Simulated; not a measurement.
**C3H9FZr: single points with varied inputs**

How do the results and run time of C3H9FZr respond when the settings are drawn wide?

Program: an electronic-structure code, Gaussian basis. Level of theory: the settings change from run to run. These are calculated values, not measurements.

## 1. The molecule

An earlier PBE0-D4 in a triple-zeta def2 set relaxation fixed the geometry. Zr takes a core potential in def2 sets; no spin-orbit term is included.

14 atoms, charge 0, spin multiplicity 1.

Atoms are counted from 1 here; the program's logs count them from 0.

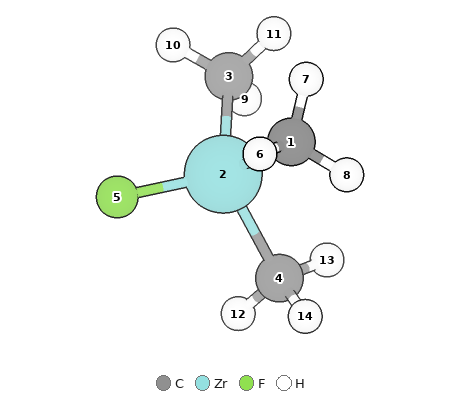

The structure; carbon grey, zirconium light teal, fluorine green, hydrogen white; atoms are numbered from 1 in the order of the file.

## 2. wB97X/def2-TZVP

This run has atoms shaken by 0.03 Å, a point charge of 1.00 e beside it, the search for lower states set to off.

in.yaml

```yaml
crystal:
  periodic: [false, false, false]
  atoms:
    - {symbol: C, position_ang: [-1.795375, 0.585979, 0.843246]}
    - {symbol: Zr, position_ang: [-0.140437, 0.145201, -0.559234]}
    - {symbol: C, position_ang: [1.665869, 1.247474, 0.158140]}
    - {symbol: C, position_ang: [0.316534, -1.979631, -0.582209]}
    - {symbol: F, position_ang: [-0.592490, 0.747340, -2.374625]}
    - {symbol: H, position_ang: [-2.851064, 0.872875, 0.344267]}
    - {symbol: H, position_ang: [-1.530152, 1.418255, 1.498070]}
    - {symbol: H, position_ang: [-2.010530, -0.329450, 1.441069]}
    - {symbol: H, position_ang: [2.488034, 0.598054, 0.150242]}
    - {symbol: H, position_ang: [1.902694, 2.083480, -0.495067]}
    - {symbol: H, position_ang: [1.474662, 1.642969, 1.189176]}
    - {symbol: H, position_ang: [0.739543, -2.375866, -1.472319]}
    - {symbol: H, position_ang: [0.966226, -2.164282, 0.307835]}
    - {symbol: H, position_ang: [-0.644215, -2.524831, -0.360936]}
basis:
  gaussian: {orbitals: def2-TZVP, point_charges: [{charge: 1.00, position_ang: [5.098, -0.019, 0.402]}]}
hamiltonian: {xc: {name: wB97X}}
scf: {lower_state_search: off}
output: {forces: true}
```

Launch:

```
> dft run in.yaml --threads 4 --pin off --events-out ev --progress --plain --max-ram 11315MiB
```

Log:

```text
Functional definition: wB97X
  name "wB97X"
  cite "Chai & Head-Gordon, J. Chem. Phys. 128, 084106 (2008) doi:10.1063/1.2834918"
  cite "Becke, J. Chem. Phys. 107, 8554 (1997) doi:10.1063/1.475007"
  parameter omega = 0.3/bohr
  parameter cx = 0.157706
  parameter cx1 = 0.726479
  parameter cx2 = 1.04760
  parameter cx3 = -5.70635
  parameter cx4 = 13.2794
  parameter css1 = -4.33879
  parameter css2 = 18.2308
  parameter css3 = -31.7430
  parameter css4 = 17.2901
  parameter cos1 = 2.37031
  parameter cos2 = -11.3995
  parameter cos3 = 6.58405
  parameter cos4 = -3.78132
  # The coefficients of nought are those of the uniform gas.
  exchange = spin_sum(e_x_unif_sr(omega)*poly(b97_u_x, 1 - cx, cx1, cx2, cx3, cx4)) + cx*exact_x_sr(omega)
      + exact_x_lr(omega)
  correlation = spin_sum(e_c_pw_same_spin*poly(b97_u_same, 1, css1, css2, css3, css4))
      + integral(e_c_pw_opposite_spin*poly(b97_u_opposite, 1, cos1, cos2, cos3, cos4))
these checks for a lower state are left out or cut short: stability, starts, cluster_reference, orbital_swaps, neighbouring_geometries, increment
1444 factors; their error is unknown
429 factors; integrals over basis functions are off by at most 9.9e-6 eV
mean field evaluation 1: about -7246.3702 eV, gradient 7.5e1 eV
mean field evaluation 2: about -7245.5575 eV, gradient 8.5e1 eV
mean field evaluation 4: about -7258.2513 eV, gradient 3.5e0 eV
mean field evaluation 8: about -7258.2816 eV, gradient 7.6e-2 eV
mean field evaluation 16: about -7258.2831 eV, gradient 2.4e-4 eV
mean field -7258.28311996 eV, -266.7369848177 hartree, gradient 2.9e-6 eV, S^2 0.000000; 0 other end points of the search recorded, 0 dependent functions left out
the calculation of the forces begins
reference -7258.28306700 eV, -266.7369828712 hartree; 24, 24 occupied and 194, 194 virtual orbitals, 1444 factors
Total energy: -7258.28306700 eV, -266.7369828712 hartree
Atom 0 at    -1.795375     0.585979     0.843246 Å, force    -2.285529    -0.143815    -1.124962 eV/Å
Atom 1 at    -0.140437     0.145201    -0.559234 Å, force    -1.234916     1.106310    -1.623733 eV/Å
Atom 2 at     1.665869     1.247474     0.158140 Å, force    -1.390584     1.314548     0.734713 eV/Å
Atom 3 at     0.316534    -1.979631    -0.582209 Å, force    -0.927951    -0.221241     1.740862 eV/Å
Atom 4 at    -0.592490     0.747340    -2.374625 Å, force     0.421832    -0.454014     1.332362 eV/Å
Atom 5 at    -2.851064     0.872875     0.344267 Å, force     2.434375    -0.597195     0.954431 eV/Å
Atom 6 at    -1.530152     1.418255     1.498070 Å, force    -0.027987    -0.009679     0.227132 eV/Å
Atom 7 at    -2.010530    -0.329450     1.441069 Å, force     0.145355     0.547955    -0.063211 eV/Å
Atom 8 at     2.488034     0.598054     0.150242 Å, force     1.685744    -1.317165     0.204278 eV/Å
Atom 9 at     1.902694     2.083480    -0.495067 Å, force    -0.014542     0.249323    -0.092338 eV/Å
Atom 10 at     1.474662     1.642969     1.189176 Å, force     0.329770    -0.319260    -0.703498 eV/Å
Atom 11 at     0.739543    -2.375866    -1.472319 Å, force     0.498383    -0.511877    -0.772056 eV/Å
Atom 12 at     0.966226    -2.164282     0.307835 Å, force    -0.175323    -0.109590    -0.556914 eV/Å
Atom 13 at    -0.644215    -2.524831    -0.360936 Å, force     0.754988     0.343841    -0.248484 eV/Å
Dipole moment:    -0.449828    -0.165763     0.284298 e Å
Checks for a lower state left out: stability, starts, cluster_reference, orbital_swaps, neighbouring_geometries, increment
```

Run time: 12 s. Hardware: 4 threads of Arm Neoverse V1, shared host; peak memory 0.67 GiB.

Largest force 2.682 eV/Å, dipole 2.68 D.

## 3. PBE/cc-pVTZ-DK

Set apart from the defaults: charge +1, multiplicity 2, D3(BJ) dispersion, the search for lower states set to light.

in.yaml

```yaml
crystal:
  periodic: [false, false, false]
  atoms:
    - {symbol: C, position_ang: [-1.823707, 0.585517, 0.819719]}
    - {symbol: Zr, position_ang: [-0.150705, 0.194671, -0.576349]}
    - {symbol: C, position_ang: [1.650079, 1.264166, 0.141462]}
    - {symbol: C, position_ang: [0.279702, -1.977995, -0.542996]}
    - {symbol: F, position_ang: [-0.602175, 0.752101, -2.340140]}
    - {symbol: H, position_ang: [-2.752918, 0.857846, 0.307662]}
    - {symbol: H, position_ang: [-1.572673, 1.400834, 1.510062]}
    - {symbol: H, position_ang: [-2.026600, -0.307500, 1.425592]}
    - {symbol: H, position_ang: [2.512466, 0.584733, 0.153382]}
    - {symbol: H, position_ang: [1.913622, 2.122686, -0.485723]}
    - {symbol: H, position_ang: [1.506156, 1.630646, 1.165897]}
    - {symbol: H, position_ang: [0.736553, -2.332296, -1.473720]}
    - {symbol: H, position_ang: [0.968246, -2.217843, 0.277786]}
    - {symbol: H, position_ang: [-0.638045, -2.557586, -0.382643]}
basis:
  gaussian: {orbitals: cc-pVTZ-DK}
total_charge: 1
magnetization: {spin_polarized: true, initial_magnetization: 1}
hamiltonian: {xc: {name: PBE}, dispersion: d3bj}
scf: {lower_state_search: light}
```

The command is unchanged.

Log:

```text
Functional definition: PBE
  name "PBE"
  cite "Perdew, Burke & Ernzerhof, Phys. Rev. Lett. 77, 3865 (1996) doi:10.1103/PhysRevLett.77.3865"
  parent pbe
  parameter kappa = 0.804
  parameter beta = 0.06672455060314922
  exchange = pbe_x(kappa = kappa, mu = beta*pi^2/3)
  correlation = pbe_c(beta = beta)
1721 factors; their error is unknown
mean field evaluation 1: about -103839.1251 eV, gradient 9.2e1 eV
mean field evaluation 2: about -103539.3692 eV, gradient 2.7e2 eV
mean field evaluation 4: about -103864.3749 eV, gradient 4.6e1 eV
mean field evaluation 8: about -103870.9210 eV, gradient 1.6e1 eV
mean field evaluation 16: about -103872.8162 eV, gradient 2.1e-1 eV
mean field evaluation 32: about -103872.1754 eV, gradient 7.4e0 eV
mean field evaluation 64: about -103872.2706 eV, gradient 8.0e0 eV
mean field -103872.78604777 eV, -3817.2544797524 hartree, gradient 1.6e-5 eV, S^2 0.753284; 8 other end points of the search recorded, 0 dependent functions left out
reference -103872.78611345 eV, -3817.2544821661 hartree; 38, 37 occupied and 285, 286 virtual orbitals, 1721 factors
Total energy: -103873.05420992 eV, -3817.2643345296 hartree
Relativity: scalar
```

Wall time 58 s (4 threads of Arm Neoverse V1, shared host); peak memory 1.4 GiB.

⟨S²⟩ 0.753.

## 4. wB97M-V/def2-TZVPD

Set apart from the defaults: high accuracy.

Edit in.yaml of step 3 so:

```diff
@@ -18,6 +18,5 @@
 basis:
-  gaussian: {orbitals: cc-pVTZ-DK}
-total_charge: 1
-magnetization: {spin_polarized: true, initial_magnetization: 1}
-hamiltonian: {xc: {name: PBE}, dispersion: d3bj}
-scf: {lower_state_search: light}
+  gaussian: {orbitals: def2-TZVPD}
+hamiltonian: {xc: {name: wB97M-V}}
+accuracy: high
+output: {forces: true}
```

Launched as before.

Log:

```text
Functional definition: wB97M-V
  name "wB97M-V"
  cite "Mardirossian & Head-Gordon, J. Chem. Phys. 144, 214110 (2016) doi:10.1063/1.4952647"
  cite "Becke, J. Chem. Phys. 107, 8554 (1997) doi:10.1063/1.475007"
  cite "Vydrov & Van Voorhis, J. Chem. Phys. 133, 244103 (2010) doi:10.1063/1.3521275"
  # Of w^i u^j: cxij and so on, Table III.
  parameter omega = 0.3/bohr
  parameter cx = 0.15
  parameter cx01 = 1.007
  parameter cx10 = 0.259
  parameter css00 = 0.443
  parameter css04 = -1.437
  parameter css10 = -4.535
  parameter css20 = -3.390
  parameter css43 = 4.278
  parameter cos00 = 1.000
  parameter cos10 = 1.358
  parameter cos20 = 2.924
  parameter cos21 = -8.812
  parameter cos60 = -1.390
  parameter cos61 = 9.142
  parameter b = 6.0
  parameter c = 0.01
  gx(w, u) = 1 - cx + cx01*u + cx10*w
  gss(w, u) = css00 + css04*u^4 + css10*w + css20*w^2 + css43*w^4*u^3
  gos(w, u) = cos00 + cos10*w + (cos20 + cos21*u)*w^2 + (cos60 + cos61*u)*w^6
  exchange = spin_sum(e_x_unif_sr(omega)*gx(b97_w, b97_u_x)) + cx*exact_x_sr(omega) + exact_x_lr(omega)
  correlation = spin_sum(e_c_pw_mod_same_spin*gss(b97_w, b97_u_same))
      + integral(e_c_pw_mod_opposite_spin*gos(b97_w_opposite, b97_u_opposite)) + vv10(b, c)
4681 factors; integrals over basis functions are off by at most 3.7e-9 eV
771 factors; integrals over basis functions are off by at most 2.0e-9 eV
mean field evaluation 1: about -7241.9571 eV, gradient 7.8e1 eV
mean field evaluation 2: about -7241.9276 eV, gradient 8.3e1 eV
mean field evaluation 4: about -7254.6996 eV, gradient 3.6e0 eV
mean field evaluation 8: about -7254.7914 eV, gradient 1.9e-1 eV
mean field evaluation 16: about -7254.7918 eV, gradient 1.7e-4 eV
mean field -7254.79180780 eV, -266.6086814620 hartree, gradient 6.1e-8 eV, S^2 0.000000; 0 other end points of the search recorded, 0 dependent functions left out
the calculation of the forces begins
reference -7254.79181690 eV, -266.6086817964 hartree; 24, 24 occupied and 248, 248 virtual orbitals, 4681 factors
Total energy: -7254.79181690 eV, -266.6086817964 hartree
Atom 0 at    -1.823707     0.585517     0.819719 Å, force    -0.046659     0.006783     0.042126 eV/Å
Atom 1 at    -0.150705     0.194671    -0.576349 Å, force     0.028351    -0.034748     0.101165 eV/Å
Atom 2 at     1.650079     1.264166     0.141462 Å, force     0.051357     0.025858     0.022367 eV/Å
Atom 3 at     0.279702    -1.977995    -0.542996 Å, force     0.011978    -0.055889     0.005497 eV/Å
Atom 4 at    -0.602175     0.752101    -2.340140 Å, force    -0.045166     0.054924    -0.175367 eV/Å
Atom 5 at    -2.752918     0.857846     0.307662 Å, force     0.030153    -0.012464     0.038734 eV/Å
Atom 6 at    -1.572673     1.400834     1.510062 Å, force    -0.027380    -0.034563    -0.019704 eV/Å
Atom 7 at    -2.026600    -0.307500     1.425592 Å, force    -0.005952     0.049910    -0.015521 eV/Å
Atom 8 at     2.512466     0.584733     0.153382 Å, force    -0.025029     0.043977     0.006162 eV/Å
Atom 9 at     1.913622     2.122686    -0.485723 Å, force     0.003361    -0.030813     0.038489 eV/Å
Atom 10 at     1.506156     1.630646     1.165897 Å, force     0.025383    -0.009953    -0.043406 eV/Å
Atom 11 at     0.736553    -2.332296    -1.473720 Å, force    -0.016299    -0.001802     0.046843 eV/Å
Atom 12 at     0.968246    -2.217843     0.277786 Å, force    -0.032307    -0.009510    -0.039995 eV/Å
Atom 13 at    -0.638045    -2.557586    -0.382643 Å, force     0.048208     0.008289    -0.007390 eV/Å
Dipole moment:     0.059987    -0.071535     0.239223 e Å
```

Run time: 2.3 min. Hardware: 4 threads of Arm Neoverse V1, shared host; peak memory 3.2 GiB.

Largest force 0.189 eV/Å, dipole 1.23 D.

## 5. revPBE0/def2-SVPD

Edit in.yaml of step 4 so:

```diff
@@ -18,5 +18,4 @@
 basis:
-  gaussian: {orbitals: def2-TZVPD}
-hamiltonian: {xc: {name: wB97M-V}}
-accuracy: high
+  gaussian: {orbitals: def2-SVPD}
+hamiltonian: {xc: {name: revPBE0}}
 output: {forces: true}
```

Launched as before.

Log:

```text
Functional definition: revPBE0
  name "revPBE0"
  cite "Zhang & Yang, Phys. Rev. Lett. 80, 890 (1998) doi:10.1103/PhysRevLett.80.890"
  cite "Adamo & Barone, J. Chem. Phys. 110, 6158 (1999) doi:10.1063/1.478522"
  cite "Perdew, Burke & Ernzerhof, Phys. Rev. Lett. 77, 3865 (1996) doi:10.1103/PhysRevLett.77.3865"
  parameter a = 0.25
  parameter kappa = 1.245
  parameter beta = 0.06672455060314922
  exchange = (1 - a)*pbe_x(kappa = kappa, mu = beta*pi^2/3) + a*exact_x
  correlation = pbe_c(beta = beta)
1624 factors; their error is unknown
mean field evaluation 1: about -7234.7500 eV, gradient 8.4e1 eV
mean field evaluation 2: about -7211.5646 eV, gradient 1.3e2 eV
mean field evaluation 4: about -7250.6623 eV, gradient 7.6e0 eV
mean field evaluation 8: about -7250.7681 eV, gradient 3.5e-1 eV
mean field evaluation 16: about -7250.7857 eV, gradient 2.6e-4 eV
mean field -7250.78573888 eV, -266.4614611448 hartree, gradient 4.7e-5 eV, S^2 0.000000; 0 other end points of the search recorded, 0 dependent functions left out
the calculation of the forces begins
reference -7250.78580290 eV, -266.4614634975 hartree; 24, 24 occupied and 165, 165 virtual orbitals, 1624 factors
Total energy: -7250.78580290 eV, -266.4614634975 hartree
Atom 0 at    -1.823707     0.585517     0.819719 Å, force     0.156343    -0.037268    -0.133241 eV/Å
Atom 1 at    -0.150705     0.194671    -0.576349 Å, force     0.094299    -0.111030     0.359306 eV/Å
Atom 2 at     1.650079     1.264166     0.141462 Å, force    -0.169580    -0.104180    -0.069119 eV/Å
Atom 3 at     0.279702    -1.977995    -0.542996 Å, force    -0.045056     0.205541    -0.001396 eV/Å
Atom 4 at    -0.602175     0.752101    -2.340140 Å, force    -0.123077     0.151155    -0.477285 eV/Å
Atom 5 at    -2.752918     0.857846     0.307662 Å, force    -0.245486     0.070336    -0.119296 eV/Å
Atom 6 at    -1.572673     1.400834     1.510062 Å, force     0.043947     0.199424     0.177849 eV/Å
Atom 7 at    -2.026600    -0.307500     1.425592 Å, force    -0.063176    -0.205795     0.156998 eV/Å
Atom 8 at     2.512466     0.584733     0.153382 Å, force     0.219810    -0.148113     0.008962 eV/Å
Atom 9 at     1.913622     2.122686    -0.485723 Å, force     0.079513     0.223763    -0.153015 eV/Å
Atom 10 at     1.506156     1.630646     1.165897 Å, force    -0.016459     0.096638     0.252448 eV/Å
Atom 11 at     0.736553    -2.332296    -1.473720 Å, force     0.116641    -0.105088    -0.231867 eV/Å
Atom 12 at     0.968246    -2.217843     0.277786 Å, force     0.164098    -0.077674     0.192212 eV/Å
Atom 13 at    -0.638045    -2.557586    -0.382643 Å, force    -0.211816    -0.157710     0.037445 eV/Å
Dipole moment:     0.068585    -0.082454     0.272233 e Å
```

Wall time 7 s (4 threads of Arm Neoverse V1, shared host).

Largest force 0.516 eV/Å, dipole 1.41 D.

## 6. LC-wPBE/x2c-TZVPPall

Set apart from the defaults: atoms shaken by 0.03 Å, the search for lower states set to light.

in.yaml

```yaml
crystal:
  periodic: [false, false, false]
  atoms:
    - {symbol: C, position_ang: [-1.857432, 0.558060, 0.826908]}
    - {symbol: Zr, position_ang: [-0.125607, 0.201458, -0.625621]}
    - {symbol: C, position_ang: [1.672092, 1.250111, 0.096824]}
    - {symbol: C, position_ang: [0.291097, -1.927915, -0.497582]}
    - {symbol: F, position_ang: [-0.606601, 0.702648, -2.337492]}
    - {symbol: H, position_ang: [-2.748858, 0.825727, 0.315286]}
    - {symbol: H, position_ang: [-1.572207, 1.389293, 1.532831]}
    - {symbol: H, position_ang: [-2.064203, -0.323582, 1.408767]}
    - {symbol: H, position_ang: [2.535682, 0.576420, 0.131620]}
    - {symbol: H, position_ang: [1.910362, 2.151252, -0.482673]}
    - {symbol: H, position_ang: [1.522574, 1.632846, 1.170340]}
    - {symbol: H, position_ang: [0.722862, -2.361480, -1.486280]}
    - {symbol: H, position_ang: [0.967790, -2.256738, 0.278021]}
    - {symbol: H, position_ang: [-0.689613, -2.568289, -0.382049]}
basis:
  gaussian: {orbitals: x2c-TZVPPall}
hamiltonian: {xc: {name: LC-wPBE}}
scf: {lower_state_search: light}
```

The command is unchanged.

Log:

```text
Functional definition: LC-wPBE
  name "LC-wPBE"
  cite "Vydrov & Scuseria, J. Chem. Phys. 125, 234109 (2006) doi:10.1063/1.2409292"
  cite "Heyd & Scuseria, J. Chem. Phys. 120, 7274 (2004) doi:10.1063/1.1668634"
  cite "Ernzerhof & Perdew, J. Chem. Phys. 109, 3313 (1998) doi:10.1063/1.476928"
  cite "Perdew, Burke & Ernzerhof, Phys. Rev. Lett. 77, 3865 (1996) doi:10.1103/PhysRevLett.77.3865"
  parent pbe
  parameter omega = 0.4/bohr
  exchange = pbe_x_sr(omega) + exact_x_lr(omega)
  correlation = pbe_c
1766 factors; their error is unknown
551 factors; integrals over basis functions are off by at most 2.6e-5 eV
mean field evaluation 1: about -103876.6094 eV, gradient 7.4e1 eV
mean field evaluation 2: about -103877.5328 eV, gradient 7.8e1 eV
mean field evaluation 4: about -103887.4584 eV, gradient 3.1e0 eV
mean field evaluation 8: about -103887.4916 eV, gradient 7.8e-2 eV
mean field evaluation 16: about -103887.4610 eV, gradient 1.6e-4 eV
mean field -103887.46098458 eV, -3817.7937737332 hartree, gradient 1.2e-5 eV, S^2 0.000000; 0 other end points of the search recorded, 0 dependent functions left out
reference -103887.46098459 eV, -3817.7937737336 hartree; 38, 38 occupied and 291, 291 virtual orbitals, 1766 factors
Total energy: -103887.46098459 eV, -3817.7937737336 hartree
Relativity: scalar
```

Wall time 11 s (4 threads of Arm Neoverse V1, shared host); peak memory 0.83 GiB.

## 7. BHLYP/def2-mTZVP

Options: D3(BJ) with three-body dispersion, high accuracy.

in.yaml

```yaml
crystal:
  periodic: [false, false, false]
  atoms:
    - {symbol: C, position_ang: [-1.823707, 0.585517, 0.819719]}
    - {symbol: Zr, position_ang: [-0.150705, 0.194671, -0.576349]}
    - {symbol: C, position_ang: [1.650079, 1.264166, 0.141462]}
    - {symbol: C, position_ang: [0.279702, -1.977995, -0.542996]}
    - {symbol: F, position_ang: [-0.602175, 0.752101, -2.340140]}
    - {symbol: H, position_ang: [-2.752918, 0.857846, 0.307662]}
    - {symbol: H, position_ang: [-1.572673, 1.400834, 1.510062]}
    - {symbol: H, position_ang: [-2.026600, -0.307500, 1.425592]}
    - {symbol: H, position_ang: [2.512466, 0.584733, 0.153382]}
    - {symbol: H, position_ang: [1.913622, 2.122686, -0.485723]}
    - {symbol: H, position_ang: [1.506156, 1.630646, 1.165897]}
    - {symbol: H, position_ang: [0.736553, -2.332296, -1.473720]}
    - {symbol: H, position_ang: [0.968246, -2.217843, 0.277786]}
    - {symbol: H, position_ang: [-0.638045, -2.557586, -0.382643]}
basis:
  gaussian: {orbitals: def2-mTZVP}
hamiltonian: {xc: {name: BHLYP}, dispersion: d3bjatm}
accuracy: high
```

Launched as before.

Log:

```text
Functional definition: BHLYP
  name "BHLYP"
  cite "Becke, J. Chem. Phys. 98, 1372 (1993) doi:10.1063/1.464304"
  cite "Becke, Phys. Rev. A 38, 3098 (1988) doi:10.1103/PhysRevA.38.3098"
  cite "Lee, Yang & Parr, Phys. Rev. B 37, 785 (1988) doi:10.1103/PhysRevB.37.785"
  parameter a = 0.5
  exchange = (1 - a)*b88_x + a*exact_x
  correlation = lyp_c
2942 factors; integrals over basis functions are off by at most 6.4e-9 eV
mean field evaluation 1: about -7238.5475 eV, gradient 8.4e1 eV
mean field evaluation 2: about -7233.7779 eV, gradient 9.7e1 eV
mean field evaluation 4: about -7253.3526 eV, gradient 4.4e0 eV
mean field evaluation 8: about -7253.4624 eV, gradient 3.3e-1 eV
mean field evaluation 16: about -7253.4629 eV, gradient 9.2e-5 eV
mean field -7253.46285287 eV, -266.5598432694 hartree, gradient 9.9e-8 eV, S^2 0.000000; 0 other end points of the search recorded, 0 dependent functions left out
reference -7253.46289294 eV, -266.5598447419 hartree; 24, 24 occupied and 112, 112 virtual orbitals, 2942 factors
Total energy: -7253.88483359 eV, -266.5753507749 hartree
```

It took 8 s on 4 threads of Arm Neoverse V1, shared host; peak memory 0.66 GiB.

## 8. wB97X/def2-TZVP

Set apart from the defaults: the search for lower states set to off.

Edit in.yaml of step 7 so:

```diff
@@ -18,4 +18,4 @@
 basis:
-  gaussian: {orbitals: def2-mTZVP}
-hamiltonian: {xc: {name: BHLYP}, dispersion: d3bjatm}
-accuracy: high
+  gaussian: {orbitals: def2-TZVP}
+hamiltonian: {xc: {name: wB97X}}
+scf: {lower_state_search: off}
```

Launched as before.

Log:

```text
Functional definition: wB97X
  name "wB97X"
  cite "Chai & Head-Gordon, J. Chem. Phys. 128, 084106 (2008) doi:10.1063/1.2834918"
  cite "Becke, J. Chem. Phys. 107, 8554 (1997) doi:10.1063/1.475007"
  parameter omega = 0.3/bohr
  parameter cx = 0.157706
  parameter cx1 = 0.726479
  parameter cx2 = 1.04760
  parameter cx3 = -5.70635
  parameter cx4 = 13.2794
  parameter css1 = -4.33879
  parameter css2 = 18.2308
  parameter css3 = -31.7430
  parameter css4 = 17.2901
  parameter cos1 = 2.37031
  parameter cos2 = -11.3995
  parameter cos3 = 6.58405
  parameter cos4 = -3.78132
  # The coefficients of nought are those of the uniform gas.
  exchange = spin_sum(e_x_unif_sr(omega)*poly(b97_u_x, 1 - cx, cx1, cx2, cx3, cx4)) + cx*exact_x_sr(omega)
      + exact_x_lr(omega)
  correlation = spin_sum(e_c_pw_same_spin*poly(b97_u_same, 1, css1, css2, css3, css4))
      + integral(e_c_pw_opposite_spin*poly(b97_u_opposite, 1, cos1, cos2, cos3, cos4))
these checks for a lower state are left out or cut short: stability, starts, cluster_reference, orbital_swaps, neighbouring_geometries, increment
1444 factors; their error is unknown
429 factors; integrals over basis functions are off by at most 9.3e-6 eV
mean field evaluation 1: about -7246.5715 eV, gradient 7.6e1 eV
mean field evaluation 2: about -7246.4753 eV, gradient 8.2e1 eV
mean field evaluation 4: about -7258.4400 eV, gradient 3.4e0 eV
mean field evaluation 8: about -7258.4678 eV, gradient 4.9e-2 eV
mean field evaluation 16: about -7258.4694 eV, gradient 8.4e-5 eV
mean field -7258.46936439 eV, -266.7438291741 hartree, gradient 7.5e-6 eV, S^2 0.000000; 0 other end points of the search recorded, 0 dependent functions left out
reference -7258.46931246 eV, -266.7438272658 hartree; 24, 24 occupied and 194, 194 virtual orbitals, 1444 factors
Total energy: -7258.46931246 eV, -266.7438272658 hartree
Checks for a lower state left out: stability, starts, cluster_reference, orbital_swaps, neighbouring_geometries, increment
```

It took 4.6 s on 4 threads of Arm Neoverse V1, shared host.

(Part 1 of 2 ends here.)
